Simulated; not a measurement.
**A Fermi-surface study of TlBi$_{3}$ (Pm-3m)**

Input

```yaml
crystal:
  lattice:
    - [5.035145, 0.0, 0.0]
    - [0.0, 5.035145, 0.0]
    - [0.0, 0.0, 5.035145]
  atoms:
    - { symbol: Tl, position: [0.0, 0.0, 0.0] }
    - { symbol: Bi, position: [0.0, 0.5, 0.5] }
    - { symbol: Bi, position: [0.5, 0.0, 0.5] }
    - { symbol: Bi, position: [0.5, 0.5, 0.0] }
basis:
  ecutwfc: 420
kpoints:
  mp_grid: { grid: [8, 8, 8] }
hamiltonian:
  xc: pbesol
scf:
  occupations: { method: gaussian, width: 0.05 }
output:
  forces: true
  eigenvalues: true
  eigenstates:
    nscf_kmesh: { grid: [24, 24, 24] }
    top_band: c6
    de_dk: true
    localisation: true
  stress: true
checkpoint:
  write: ck
  compress: false
  write_wavefunctions: false
  write_every: 100000
```

Launched as:

```sh
dft run input.yaml --threads 1 --pin off --max-ram 3072MiB --backend cpu --events-out ev --progress --plain --runs-dir out
```

The calculation used DFT PBEsol, scalar-relativistic, plane waves, PAW; levels and slopes on a dense k mesh at the converged density. No spin polarisation. Mesh 24×24×24, interpolated with the band slopes. The geometry was not relaxed. The cell comes from a database of computed structures, not from a measurement.

## 1. The sheets

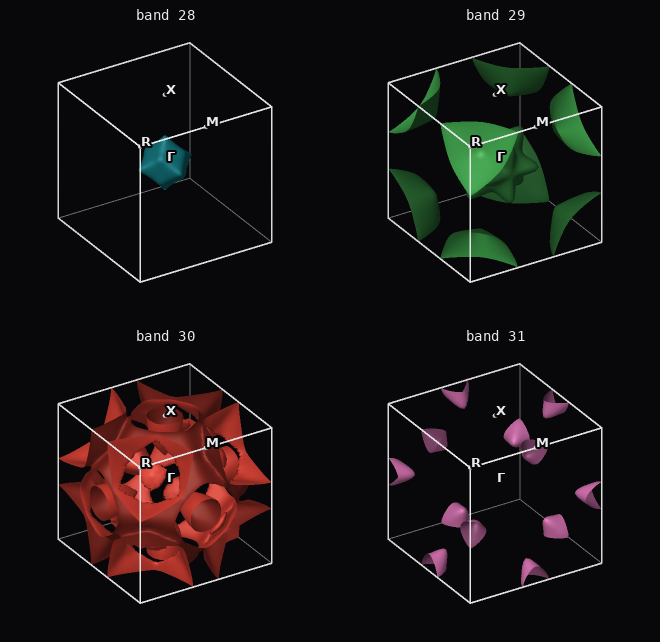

The figure shows the computed Fermi surface of this crystal. Each panel holds one band. The brighter face of a sheet looks towards empty states.

Describe the Fermi surface sheet by sheet.

Answer. Four bands cross the Fermi level; this is a three-dimensional metal.

Band 28: one hole pocket centred at Γ (1.5 % of the zone).
Band 29: one hole pocket centred at R (17 % of the zone) and one hole pocket centred at Γ (4.1 % of the zone).
Band 30: three electron pockets centred at X (each 1.5 % of the zone), eight electron pockets on the Γ–R line (each 0.10 % of the zone) and an open electron network that joins neighbouring zones in all directions (15 % of the zone).
Band 31: three electron pockets centred at M (each 0.71 % of the zone).
A pocket cut by a face of the zone is counted once with the part on the opposite face.

How large are the density of states and the plasma frequency?

Answer. The density of states at the Fermi level is 2.1 states/eV per primitive cell. The intraband plasma frequency is 6.0 eV in all directions.

## 2. Weight on the atoms

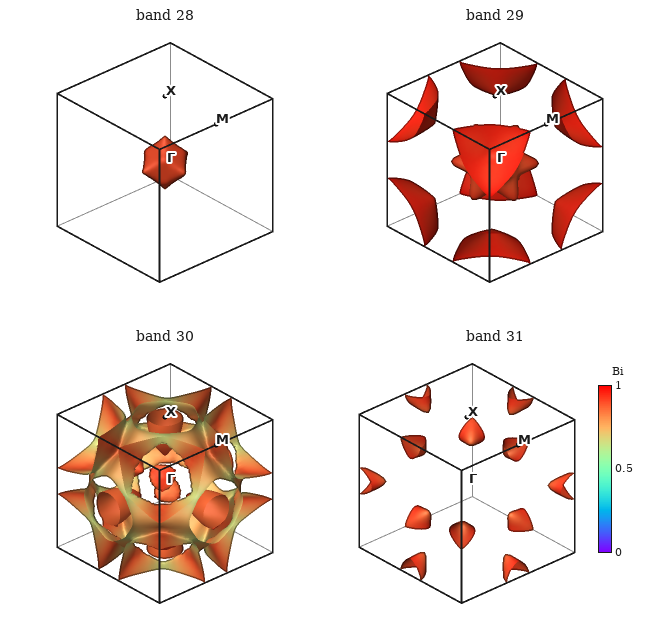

Fermi surface of this crystal, coloured by the weight of the states on Bi (Voronoi cells).

On which elements do the states at the Fermi level lie?

Answer. Band 28: Bi (90 %) and Tl (10 %). Band 29: Bi (92 %) and Tl (8 %). Band 30: Bi (81 %) and Tl (19 %). Band 31: Bi (90 %) and Tl (10 %).

## 3. Quantum oscillations

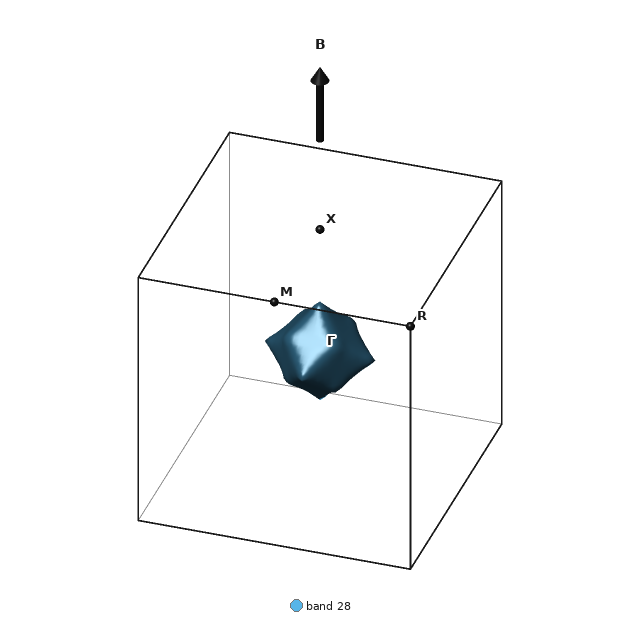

A band of this crystal with a closed pocket at the Fermi level (other bands may have more); the arrow B points along ⟨100⟩. One band is drawn. The brighter face of a sheet looks towards empty states. Conventional cell: a = 5.04 Å, b = 5.04 Å, c = 5.04 Å, α = 90.00°, β = 90.00°, γ = 90.00°.

Estimate the largest cross-section normal to ⟨100⟩, and the quantum-oscillation frequency for a field along ⟨100⟩, of the pocket of band 28 at Γ.

Answer. The hole pocket of band 28 at Γ: about 0.12 Å⁻², so F = ħA/2πe ≈ 1.3 kT; it holds 0.031 holes per cell.

## 4. Cuts and bands

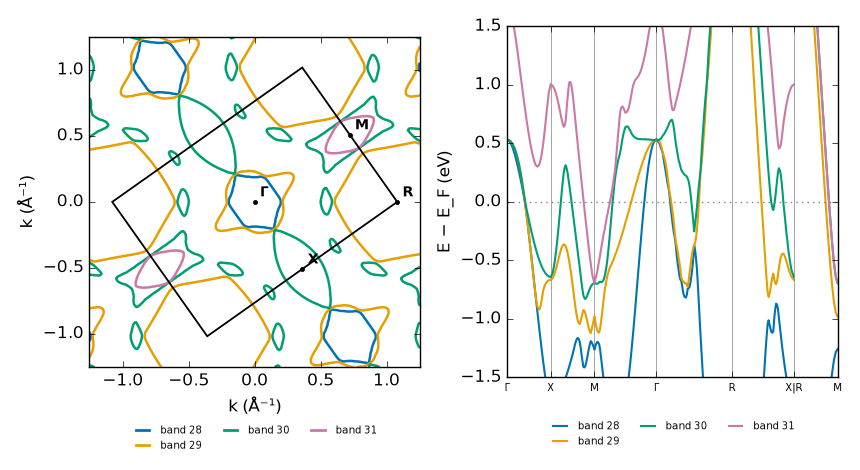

This crystal: cut through the Fermi surface in the plane through Γ, R and M, and the bands that cross the Fermi level.

For each band, read its level at the labelled points (eV from the Fermi level).

Answer.
```
   band      Γ      R      M      X
band 28  +0.53  below  −1.26  below
band 29  +0.53  above  −0.98  −0.67
band 30  +0.53  above  −0.69  −0.64
band 31  above  above  −0.69  +1.00
```

Negative values are filled states; "above" and "below" lie outside the plotted window.

Spin-orbit coupling is left out; with Tl and Bi it can split, shift or remove sheets. Necks and pockets thinner than about two mesh steps aren't resolved, so separate pockets may in truth be joined.

Cost: 100 s on 1 thread of Arm Neoverse V1, with other jobs on the host, peak memory 1.1 GiB.
